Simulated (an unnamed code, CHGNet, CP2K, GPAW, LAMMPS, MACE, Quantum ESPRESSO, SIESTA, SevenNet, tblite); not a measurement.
# tblite runs on liquid Al2O3 at 2500 K (95 atoms)

Wanted: tblite inputs and outputs for liquid Al2O3 at 2500 K (95 atoms), checked against a plane-wave reference.

Program: tblite 0.8.0. Level of theory: the method is named at each step. Results are calculated unless marked as measured.

### Step 1. Starting point

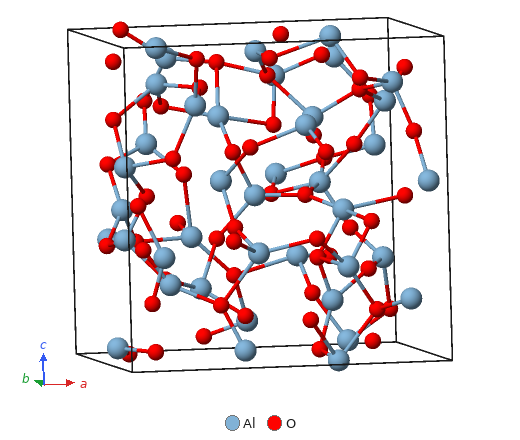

The starting structure, seen slightly off an axis (aluminium light blue, oxygen red). Bonds to atoms that aren't drawn are left out. Some periodic images of atoms are drawn too.

The cell holds 95 atoms: 38 Al and 57 O. Its edges and angles: a = 10.461 Å, b = 10.461 Å, c = 10.461 Å, α = 90.0°, β = 90.0°, γ = 90.0°. 95 atoms (38 Al, 57 O) placed at random at 2.81 g/cm³, melted at 4500 K for 20 ps at fixed volume with the Morse and Coulomb pair potential with partial charges (Pedone, Malavasi, Menziani, Cormack and Segre, J. Phys. Chem. B 110, 11780 (2006)). Snapshot at the end of a hold of 20 ps at 2500 K and fixed volume.

The yardstick, on the same geometry:

```
method                                           : Kohn-Sham DFT, PBE, PAW, plane waves (unnamed code); cutoff 420 eV, Γ point, fermi-dirac smearing of 0.05 eV; PAW set soft_2
r.m.s. force component                           : 2.712 eV/Å
longest force                                    : 13.66 eV/Å
pressure                                         : 4.095 GPa
gap (highest filled to lowest empty level) : 1.409 eV
SCF cycles                                       : 10
time                                             : 14 s on 4 threads of Arm Neoverse V2, shared host
CPU time                                         : 51 s
```

### Step 2. GFN1-xTB

Method: GFN1-xTB tight binding, diagonalisation.

run.py

```python
import numpy as np
from ase.io import read
from tblite.ase import TBLite

atoms = read("structure.xyz")
atoms.calc = TBLite(method="GFN1-xTB", electronic_temperature=580, accuracy=1.0, max_iterations=250, mixer_damping=0.4, verbosity=1)
energy = atoms.get_potential_energy()
forces = atoms.get_forces()
print(f"energy {energy:.6f} eV")
print("forces (eV/A)")
for i, (a, f) in enumerate(zip(atoms, forces)):
    print(f"{i:4d} {a.symbol:2s} {f[0]:10.5f} {f[1]:10.5f} {f[2]:10.5f}")
stress = -atoms.get_stress(voigt=False) * 160.21766
print("stress (GPa, compression positive)")
for row in stress:
    print(" ".join(f"{x:10.4f}" for x in row))
print("charges (e)")
print(np.array2string(atoms.get_charges(), precision=4, suppress_small=True, max_line_width=110, threshold=100000))
```

structure.xyz

```xyz
95
Lattice="10.46110 0.00000 0.00000 0.00000 10.46110 0.00000 0.00000 0.00000 10.46110" Properties=species:S:1:pos:R:3 pbc="T T T"
Al 3.25257 5.43496 2.27131
Al 7.58513 7.47592 5.43098
Al 2.72282 2.53263 8.35852
Al 9.29762 0.72569 1.99933
Al 9.41928 6.52135 2.99690
Al 7.13886 2.23135 10.46047
Al 7.32580 4.15975 1.82787
Al 9.28130 3.14774 8.85103
Al 7.05266 9.02186 3.00129
Al 6.99053 5.10292 7.68933
Al 8.65666 10.34143 9.27596
Al 1.10616 7.47425 4.76691
Al 0.63488 4.01759 6.35993
Al 7.44119 1.68748 3.04428
Al 5.05679 4.38310 9.92737
Al 1.14214 10.44541 3.64674
Al 10.12729 1.63340 5.71961
Al 2.24830 9.19782 6.75390
Al 1.77546 2.59425 2.59990
Al 5.47639 9.67683 0.91022
Al 2.01512 5.63236 8.89528
Al 3.99760 1.61624 0.46249
Al 2.91896 8.95177 9.52347
Al 4.22932 6.93843 7.70450
Al 3.70292 3.72530 5.82505
Al 1.12771 0.43780 10.39384
Al 0.80990 7.25791 0.33172
Al 6.63840 10.25188 5.57775
Al 8.40539 7.69257 0.29134
Al 6.24716 7.80827 8.90104
Al 0.68070 4.67716 3.96538
Al 9.70591 9.20336 6.46098
Al 6.23774 2.07360 7.63012
Al 9.52598 6.00363 8.06791
Al 7.77385 4.29208 4.72821
Al 5.21496 6.12822 5.17082
Al 3.58481 8.84099 3.72781
Al 4.48478 1.42135 3.59422
O 3.43699 0.03212 4.09144
O 1.97589 2.68631 6.65995
O 4.49670 2.57992 6.94345
O 6.76300 3.67321 7.19410
O 4.14260 10.21464 0.42441
O 3.28845 1.88750 1.93321
O 1.72912 8.62298 3.65071
O 0.83814 2.16900 3.78232
O 6.80296 9.56427 10.10971
O 6.65587 0.78667 6.82074
O 8.47129 4.65707 8.55980
O 6.29151 0.81105 4.03296
O 6.20354 8.69799 5.03744
O 5.15335 2.30050 9.81335
O 8.58867 6.60179 6.67460
O 0.38633 6.36349 3.69904
O 9.74263 10.07090 8.00672
O 1.90120 4.23978 2.67877
[... 35 atom lines left out ...]
O 3.31669 8.42945 5.77746
O 0.46071 4.96180 7.84018
O 2.64321 1.58224 9.91691
O 9.67756 10.33619 0.06842
```

Launch:

```sh
OMP_NUM_THREADS=1 python run.py > output.txt
```

What it wrote:

```text
------------------------------------------------------------
  cycle        total energy    energy error   density error
------------------------------------------------------------
      1     -284.6147033078  -2.8533930E+02   1.0829895E+00
      2     -302.7520712628  -1.8137368E+01   5.4931306E-01
      3     -314.1821471959  -1.1430076E+01   4.3740575E-01
      4     -310.6939863505   3.4881608E+00   2.7860084E-01
      5     -316.4809698752  -5.7869835E+00   1.7517011E-01
      6     -319.5217730600  -3.0408032E+00   1.0165084E-01
      7     -319.8990109935  -3.7723793E-01   6.5946312E-02
      8     -320.0681913069  -1.6918031E-01   4.7793603E-02
      9     -320.1698027939  -1.0161149E-01   3.4299859E-02
     10     -320.2147210356  -4.4918242E-02   2.3965067E-02
     11     -320.2405890612  -2.5868026E-02   1.6714912E-02
     12     -320.2504786682  -9.8896070E-03   1.1728304E-02
     13     -320.2577235641  -7.2448960E-03   7.8661234E-03
     14     -320.2601908781  -2.4673139E-03   5.7392978E-03
     15     -320.2612426888  -1.0518107E-03   4.6876147E-03
     16     -320.2623683653  -1.1256765E-03   1.6371275E-03
     17     -320.2625607178  -1.9235252E-04   1.0230098E-03
     18     -320.2626163654  -5.5647596E-05   5.7150425E-04
     19     -320.2626226617  -6.2962558E-06   4.0489834E-04
     20     -320.2626280651  -5.4034824E-06   3.1598463E-04
     21     -320.2626346194  -6.5542728E-06   1.0768291E-04
     22     -320.2626353633  -7.4391744E-07   5.3575856E-05
     23     -320.2626355555  -1.9216390E-07   1.9728679E-05
------------------------------------------------------------
energy -8714.790205 eV
forces (eV/A)
   0 Al    0.52902    0.27385    0.14958
   1 Al    0.01321   -0.46949    0.88917
   2 Al    0.55226    0.21473   -1.20172
   3 Al    3.86853    0.31515   -3.60778
   4 Al   -0.30826   -2.42972   -6.49193
   5 Al   -1.71267   -1.48707    2.15103
   6 Al    2.75052    1.70564   -1.16739
   7 Al    0.96822   -1.67408    0.98272
   8 Al   -1.66828    0.67079    2.67324
   9 Al    0.25520    6.26234    2.30898
  10 Al   -2.94153   -0.25252   -1.20513
  11 Al    1.09408   -0.71670    0.47246
  12 Al   -0.48331   -1.19864    2.08579
  13 Al   -1.91225    1.07458    0.13924
  14 Al   -1.26522   -2.28030    2.33336
  15 Al    2.19092   -0.90777    4.67260
  16 Al   -2.87632    4.81034    0.50428
  17 Al   -0.23863   -0.66684   -0.23174
  18 Al    2.79596   -1.35778   -2.91035
  19 Al    6.62238   -1.11256    1.44434
  20 Al   -0.94803    0.16515   -0.59156
  21 Al    2.57760   -1.79947   -0.28546
  22 Al   -0.44263    1.39382   -0.74849
  23 Al   -0.38076    1.24766    0.42134
[...]
87 O     1.15410   -0.45945   -0.42339
  88 O    -3.94619   -1.40305    0.55250
  89 O    -0.47071    2.19523    0.12623
  90 O    -1.29649   -2.40835   -1.31196
  91 O     2.76164   -1.24847   -1.46300
  92 O     2.40952   -0.00308    0.77672
  93 O    -3.02959   -0.00455   -1.86051
  94 O     1.67024    0.36024    4.16776
stress (GPa, compression positive)
   20.3233     0.1343     1.6803
    0.1343    19.9425     3.3942
    1.6803     3.3942    22.2979
charges (e)
[ 0.3966  0.554   0.4797  0.4933  0.5277  0.5207  0.5217  0.494   0.5171  0.5423  0.5018  0.5235  0.5431
  0.5407  0.4766  0.5019  0.4723  0.5138  0.4953  0.5328  0.4785  0.5355  0.4995  0.5019  0.4645  0.4762
  0.4732  0.5195  0.5198  0.5245  0.545   0.4699  0.4932  0.5356  0.5185  0.4857  0.4898  0.5043 -0.3385
 -0.3266 -0.3573 -0.3518 -0.3654 -0.3159 -0.332  -0.3797 -0.3757 -0.3138 -0.3283 -0.3206 -0.3232 -0.3344
 -0.3845 -0.3108 -0.3481 -0.2791 -0.3461 -0.3637 -0.4007 -0.3015 -0.347  -0.2929 -0.3502 -0.2942 -0.2876
 -0.3813 -0.3756 -0.325  -0.3482 -0.3404 -0.3241 -0.3353 -0.3355 -0.4057 -0.3716 -0.2745 -0.3122 -0.3333
 -0.3147 -0.332  -0.3735 -0.3262 -0.4183 -0.2978 -0.342  -0.3125 -0.3273 -0.3354 -0.327  -0.3398 -0.3012
 -0.3859 -0.3317 -0.2658 -0.3204]
```

Banners, paths, timers and routine set-up lines are dropped from the logs unmarked, and long logs keep their key lines alone; longer cuts are marked.

Against the reference:

```yaml
r_m_s_force_component: 2.206 eV/Å
r_m_s_difference_of_force_components: 753.3 meV/Å
longest_difference_of_force_vectors: 2568 meV/Å
force_difference_over_r_m_s_force: 27.77 %
slope_of_forces_against_the_reference_s: 0.7923
correlation_of_force_components: 0.974
pressure: 20.85 GPa
pressure_difference: 16.76 GPa
```

Length of the force difference by element (eV/Å):

```tsv
element	atoms	mean	most
Al	38	1.5	2.6
O	57	0.98	1.9
```

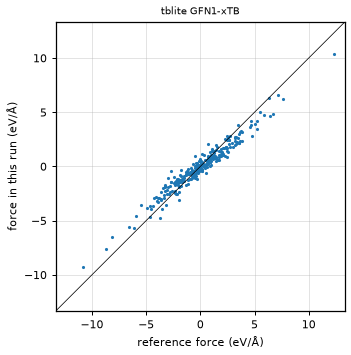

Force components against those of the reference; the line marks equality.

Local excerpt of 9 atoms (numbers count through the whole input) about O70, picked at random; x, y, z are measured from there.

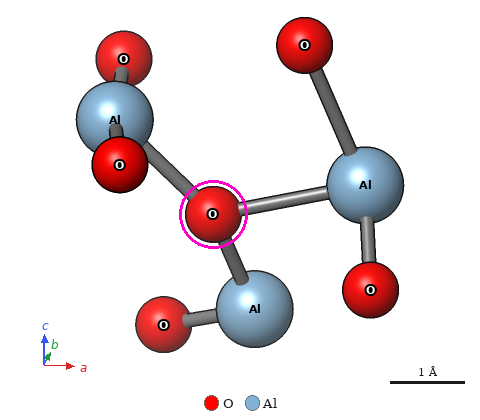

The atoms of the table, within 2.9 Å (arrows a, b, c point along x, y, z); some may hide others; the central atom is ringed.

```tsv
atom	x	y	z	distance (Å)	bonds	Mulliken charge (e)	Fx	Fy	Fz (eV/Å)
O70	0.00	0.00	0.00	0.00	3	-0.34	0.43	-0.87	1.63
Al20	0.51	0.70	-1.53	1.75	4	0.53	6.62	-1.11	1.44
Al37	-1.39	-0.14	1.29	1.90	5	0.49	1.03	-1.91	0.76
Al9	2.08	0.04	0.57	2.16	5	0.52	-1.67	0.67	2.67
O43	-0.83	1.23	-2.01	2.50	3	-0.37	-7.66	3.02	-3.25
O81	2.36	-1.03	-0.59	2.64	2	-0.37	-0.10	-2.54	-3.70
O39	-1.53	1.51	1.66	2.72	3	-0.34	-0.74	2.61	0.06
O51	1.23	-0.28	2.60	2.89	3	-0.32	-3.07	-2.14	-3.62
O71	-0.95	-2.40	1.35	2.92	3	-0.32	-0.14	-0.69	-0.56
```

Atoms are counted from 1 here, from 0 in the log.

Forces lie 28 % from the reference's.

### Step 3. Results

```json
{
  "force difference from the reference": "tblite GFN1-xTB, 28 %"
}
```

What this shows: Tight binding differs by 28 % (tblite GFN1-xTB); it is another model, with fitted parameters of its own, and the xTB methods hold dispersion. Its pressure misses by +16.8 GPa. Periodic xTB results under one method name differ between programs and library versions. The frame stands for 2500 K, but pressures are static and levels are smeared at 580 K. The network of bonds at the start is that of the classical potential that made the cell, and needn't be the one that DFT or experiment would give. The reference's stress is far from hydrostatic: its diagonal is 3.0, 2.9, 6.4 GPa, compression counted positive. The electronic-structure runs sample only Γ, in a cell whose shortest periodic width is 10 Å.

[Also dropped from logs without a mark: logging warnings of Python, and SIESTA's first energy breakdown and zero terms.]

[Logs are printed without paths, hosts, clocks, repeated set-up lines and the standing remarks that a program may print on its own settings, such as how far it seeks lower states.]

[Hosts, paths, dates, database ids (printed as entryN), source tags and the programs' standing remarks are cut or masked in the printed files.]

[This study's Quantum ESPRESSO runs used version 7.5.]
